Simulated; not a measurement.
## Al2O3: single-point calculation

System: Al2O3 (C2/c, 10 atoms in the cell).
Method: DFT PBE, scalar-relativistic, plane waves, PAW; levels and slopes on a dense k mesh at the converged density, no spin polarisation.

The structure derives from a Materials Project entry. Figures and captions count atoms from 1; the log counts them from 0 in places.

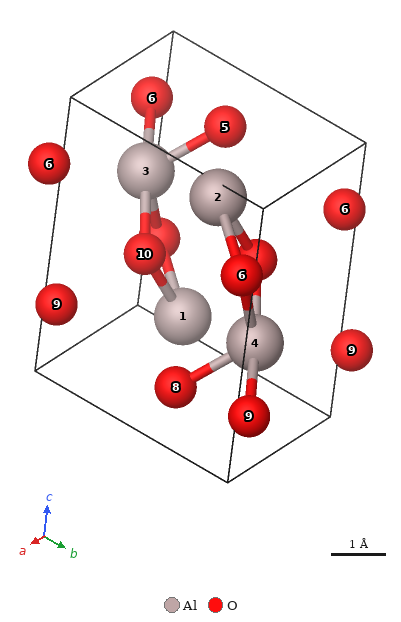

*The input geometry (ball-and-stick view of the cell of the calculation, seen slightly off an axis; atoms are numbered from 1 in the order of the input).*

**Input**
```yaml
crystal:
  lattice:
    - [4.43347718, -2.86989632, 0.0]
    - [4.43347718, 2.86989632, 0.0]
    - [-2.18855244, 0.0, 4.65785657]
  atoms:
    - { symbol: Al, position: [0.072749, 0.257976, 0.081043] }
    - { symbol: Al, position: [0.927251, 0.742024, 0.918957] }
    - { symbol: Al, position: [0.257976, 0.072749, 0.581043] }
    - { symbol: Al, position: [0.742024, 0.927251, 0.418957] }
    - { symbol: O, position: [0.180622, 0.392686, 0.854953] }
    - { symbol: O, position: [0.042642, 0.957358, 0.75] }
    - { symbol: O, position: [0.607314, 0.819378, 0.645047] }
    - { symbol: O, position: [0.819378, 0.607314, 0.145047] }
    - { symbol: O, position: [0.957358, 0.042642, 0.25] }
    - { symbol: O, position: [0.392686, 0.180622, 0.354953] }
basis:
  ecutwfc: 420
kpoints:
  mp_grid: { grid: [8, 8, 8] }
hamiltonian:
  xc: pbe
scf:
  occupations: { method: gaussian, width: 0.05 }
output:
  forces: true
  eigenvalues: true
  eigenstates:
    nscf_kmesh: { grid: [12, 12, 12] }
    top_band: c6
    de_dk: true
    localisation: true
  stress: true
checkpoint:
  write: ck
  compress: false
  write_wavefunctions: false
  write_every: 100000
```

Launched with:
```bash
dft run input.yaml --threads 4 --pin off --max-ram 9216MiB --backend cpu --events-out ev --progress --plain --runs-dir out
```

**Output**
```
Engine: dft, x86_64-unknown-linux-gnu
Pseudopotentials: kind: paw
Pseudopotential: Al, paw, valence charge 3, recommended cutoff 420 eV (normal), Al.paw
Pseudopotential: O, paw, valence charge 6, recommended cutoff 420 eV (normal), O.paw
Functional definition: PBE
  parameter kappa = 0.804
  parameter beta = 0.06672455060314922
  exchange = pbe_x(kappa = kappa, mu = beta*pi^2/3)
  correlation = pbe_c(beta = beta)
Crystal: 10 atoms, lattice volume = 118.530 Å³
Basis set: ecut = 420 eV, 2313 PW (Γ), exchange–correlation on 72×72×72 points (8 copies of the dense FFT grid, shifted against one another)
Bands: 34, of which v1, the nominal top of the filled ones, is band 24 counted from 1 (23 counted from 0)
Symmetry: 4 space group operations
Space group: C2/c (ITA 15), of the structure as read, at distance tolerance 4.9e-5 Å
k-points: 150 of 512
Non-local potential: Al, projectors of the file, l = 0: 2, l = 1: 2, l = 2: 1
Non-local potential: O, projectors of the file, l = 0: 2, l = 1: 2, l = 2: 1
PAW form: soft (Blöchl's): semilocal exchange-correlation on the pseudo side does not see the compensation charge
PAW one-centre angular grid: Al, 110 points (default); XC on 64 Gauss nodes
PAW one-centre angular grid: O, 110 points (default); XC on 64 Gauss nodes
Initial density: superposition of atomic densities (neutral atoms: chi_scale 0, normalization atom), corrected by the library's trained network
Initial wavefunctions: pseudopotential atomic-orbital guess
Functional: x = pbe(κ = 0.804, μ = 0.2195149727645171), c = pbe(β = 0.06672455060314922)
SCF iter   1: F=—  HF=-5568.664228 eV  |F-HF|=—  |Δ(HF+E_count)|=         —  Δρ=2.27e-3  dr2=4.17e-3  ethr=1.77e-3  ⟨swp⟩=6.8  Hψ=26359  notcnv=0  defer=76
preconditioner: auto → Resta (q_TF=auto, 2.347 Å⁻¹)  ε∞=3.2  [insulator: Δε(μ)=4.593 eV  Ē_g=15.862 eV  σ=0.050 eV  W_gap=1.00  n_scr=20 (ndim 8)  ℏωp=23.6 eV  f_vac=0.097  D(μ)=0.00/eV (n_scr^D=0)  ε∞_Penn≈3.2]
SCF iter   2: F=—  HF=-5568.666142 eV  |F-HF|=—  |Δ(HF+E_count)|=   1.91e-3  Δρ=1.17e-3  dr2=9.36e-4  ethr=8.69e-6  ⟨swp⟩=2.0  Hψ=9720  notcnv=0  defer=298
SCF iter   3: F=—  HF=-5568.666821 eV  |F-HF|=—  |Δ(HF+E_count)|=   6.79e-4  Δρ=5.50e-4  dr2=2.67e-4  ethr=1.95e-6  ⟨swp⟩=2.5  Hψ=7709  notcnv=0  defer=298
SCF iter   4: F=—  HF=-5568.667101 eV  |F-HF|=—  |Δ(HF+E_count)|=   2.79e-4  Δρ=1.05e-4  dr2=1.19e-5  ethr=5.57e-7  ⟨swp⟩=2.0  Hψ=7028  notcnv=0  defer=298
SCF iter   5: F=—  HF=-5568.667111 eV  |F-HF|=—  |Δ(HF+E_count)|=   1.03e-5  Δρ=1.91e-5  dr2=3.46e-7  ethr=2.49e-8  ⟨swp⟩=2.0  Hψ=7221  notcnv=0  defer=298
SCF iter   6: F=—  HF=-5568.667112 eV  |F-HF|=—  |Δ(HF+E_count)|=   5.10e-7  Δρ=5.13e-6  dr2=2.41e-8  ethr=7.20e-10  ⟨swp⟩=2.0  Hψ=7590  notcnv=0  defer=298
SCF iter   7: F=—  HF=-5568.667112 eV  |F-HF|=—  |Δ(HF+E_count)|=   3.18e-8  Δρ=1.15e-6  dr2=1.38e-9  ethr=5.02e-11  ⟨swp⟩=2.0  Hψ=7701  notcnv=0  defer=298
SCF iter   8: F=—  HF=-5568.667112 eV  |F-HF|=—  |Δ(HF+E_count)|=   1.28e-9  Δρ=1.07e-6  dr2=9.83e-10  ethr=2.87e-12  ⟨swp⟩=2.0  Hψ=8064  notcnv=0  defer=298
SCF iter   9: F=—  HF=-5568.667112 eV  |F-HF|=—  |Δ(HF+E_count)|=  1.74e-10  Δρ=1.21e-7  dr2=1.75e-11  ethr=2.05e-12  ⟨swp⟩=2.0  Hψ=6897  notcnv=0  defer=298
SCF iter  10: F=-5568.667112 eV  HF=-5568.667112 eV  |F-HF|=9.09e-13  |Δ(HF+E_count)|=  2.64e-11  Δρ=2.51e-8  dr2=9.33e-13  ethr=1.00e-12  ⟨swp⟩=12.7  Hψ=26759  notcnv=0
SCF 1 converged in 10 iterations: F = -5568.667112 eV  dr2 = 9.33e-13
  greatest PAW one-centre occupation: 0.860 electrons in one spin orbital (limit 2), on the O atom at site 9 (counted from 0), in its partial waves of l = 0
```

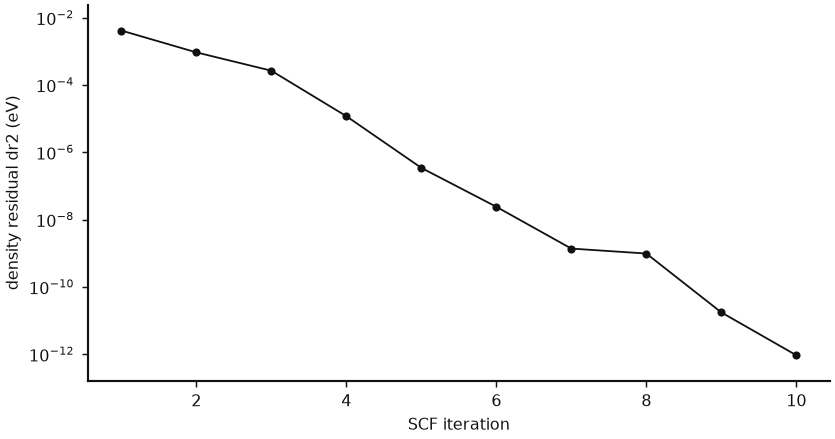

*Convergence of the self-consistent field: density residual dr2 against the SCF iteration.*

The residual falls at every step.

```
NSCF: frozen V_eff on 476 k-points
SCF converged after 10 iterations
Free energy (F): -5568.667112 eV
Harris-Foulkes:  -5568.667112 eV  (|F-HF|=9.09e-13)
Internal energy: -5568.667112 eV  (E = F + TS)
E sigma→0 (E₀):  -5568.667112 eV
Fermi energy:    5.901407 eV
--- Per-component energies (eV) ---
  E_band       = -123.727513
  E_kinetic    = 1172.576333
  E_local      = -2772.054518  (includes V_loc(G=0)·N_el)
  E_nonlocal   = 325.250693
  E_hartree    = 1037.313908
  E_xc         = -609.496193
  E_vxc        = -691.071517  (∫ρ·V_xc dr)
  E_paw        = -2821.588699  (= ΣΔE_a)
  E_vpaw       = -233.071366  (= ΣTr[D̂ρ^β])
  E_aug_tail   = 0.015037  (compensation charges beyond the density's cutoff)
  E_ewald      = -1900.683675
  E_smearing   = -0.000000  (= −TS)
  E_closure    = -0.000000  (closes the sum)
  Σ components = -5568.667112   (vs F -5568.667112, Δ=0.00e0)
--- Forces (eV/Å), atoms counted from 1 ---
  atom   1  Al    -0.00840346    -0.03842174    -0.01816652
  atom   2  Al     0.00840346     0.03842174     0.01816652
  atom   3  Al    -0.00840346     0.03842174    -0.01816652
  atom   4  Al     0.00840346    -0.03842174     0.01816652
  atom   5  O      0.02996893     0.03216709    -0.02006891
  atom   6  O     -0.00000000     0.00826492     0.00000000
  atom   7  O     -0.02996893     0.03216709     0.02006891
  atom   8  O     -0.02996893    -0.03216709     0.02006891
  atom   9  O      0.00000000    -0.00826492    -0.00000000
  atom  10  O      0.02996893    -0.03216709    -0.02006891
  max |Σ_I F_I| component: 1.39e-17 eV/Å
--- Stress (GPa, compression-positive) ---
        0.486175       0.000000       0.154023
        0.000000       0.610403      -0.000000
        0.154010      -0.000000       0.859378
  P = ⅓ Tr σ = 0.6520 GPa (6.520 kbar)
--- Band table (eV; the first three rows and the last of 150) ---
  k-point 0: bands = ["-14.8843", "-13.3936", "-13.2174", "-13.1154", "-12.7955", "-12.3975", "-2.7032", "-2.4931", "-1.2572", "-0.9209", "-0.4145", "-0.1142", "0.6047", "0.9159", "0.9447", "1.7634", "2.0021", "2.2618", "2.6098", "2.6506", "2.9755", "2.9957", "3.5056", "3.5954", "8.1988", "11.9887", "12.8975", "12.9850", "13.2146", "13.5066", "13.6104", "14.0385", "15.0142", "15.4102"]
  k-point 1: bands = ["-14.8389", "-13.4770", "-13.2223", "-13.1127", "-12.7686", "-12.4040", "-2.5960", "-2.4840", "-1.2836", "-0.9307", "-0.3473", "-0.1543", "0.7180", "0.7776", "1.1997", "1.7015", "1.9810", "2.0278", "2.4502", "2.7330", "2.9815", "2.9958", "3.4638", "3.5623", "8.4470", "12.0478", "12.6883", "12.8098", "13.1430", "13.2135", "13.9516", "14.3903", "15.0238", "15.6245"]
  k-point 2: bands = ["-14.7068", "-13.6830", "-13.2278", "-13.1260", "-12.7006", "-12.4263", "-2.4552", "-2.3609", "-1.3258", "-0.8092", "-0.2383", "-0.1717", "0.5171", "1.0879", "1.3886", "1.4927", "1.6725", "2.0464", "2.1081", "2.7625", "2.9309", "3.0062", "3.4111", "3.4682", "9.0740", "11.9804", "12.2236", "12.4480", "13.0756", "13.3898", "14.3098", "14.8258", "15.1996", "15.4009"]
  k-point 149: bands = ["-14.0576", "-14.0576", "-13.3380", "-13.3380", "-12.6470", "-12.6470", "-1.6220", "-1.6220", "-0.9879", "-0.9879", "-0.2097", "-0.2097", "0.8122", "0.8122", "1.3516", "1.3516", "1.7454", "1.7454", "1.8562", "1.8562", "2.8323", "2.8323", "2.9938", "2.9938", "11.3024", "11.3024", "12.6759", "12.6759", "13.7637", "13.7637", "14.3325", "14.3325", "15.0628", "15.0628"]
--- Fermi surface from the table of eigenstates not read: on its mesh, or on one of the eight of every second point, the electrons fill whole bands (an insulator's do; a metal wants a denser output.eigenstates.nscf_kmesh) ---
```

**Summary**

- outcome: converged
- space group (tolerance 0.01 Å): C2/c (15)
- electrons treated: 48
- free energy: −5568.6671 eV
- Fermi energy: 5.901 eV
- gap on the k-point mesh: 4.60 eV
- pressure: 0.65 GPa
- largest force (length of the vector): 0.048 eV/Å
- hardware: 4 threads of Intel Xeon (Granite Rapids), 32 GiB of memory available, shared host
- wall time: 15 s (CPU time 58 s)
- peak memory: 1.1 GiB
